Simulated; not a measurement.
# VPt₃: which moments are parallel?

VPt₃, cubic, space group Pm3̄m (No. 221). Collinear spins, LDA. Red arrows stand for moments up, blue ones for moments down; the arrows' direction in space is only a way to draw them. Other atoms are drawn small. Thin lines mark a cell that repeats in the calculation.

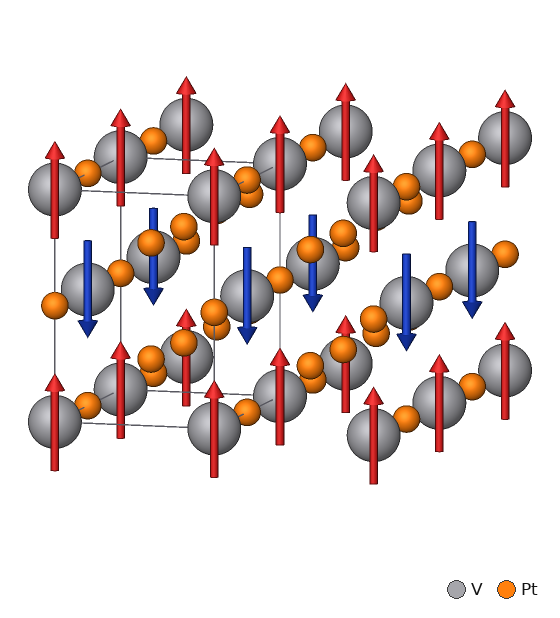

The V atoms carry 0.81 μB each, as the program attributes them to the atoms. Counted once each, as many moments point up as down, so the order is antiferromagnetic; the picture shows some atoms more than once. Seen from any one V atom, of the 6 V at 3.87 Å, 2 are parallel and 4 antiparallel; of the 12 V at 5.47 Å, 4 are parallel and 8 antiparallel; all eight V at 6.70 Å are parallel. One run doesn't tell whether another order has a lower energy.

Run time: 96 s on 2 threads of Arm Neoverse V2, shared host (SCF, LDA, spin-polarised, VPt3, 8 atoms, k-mesh 10×5×10, cutoff 420 eV).
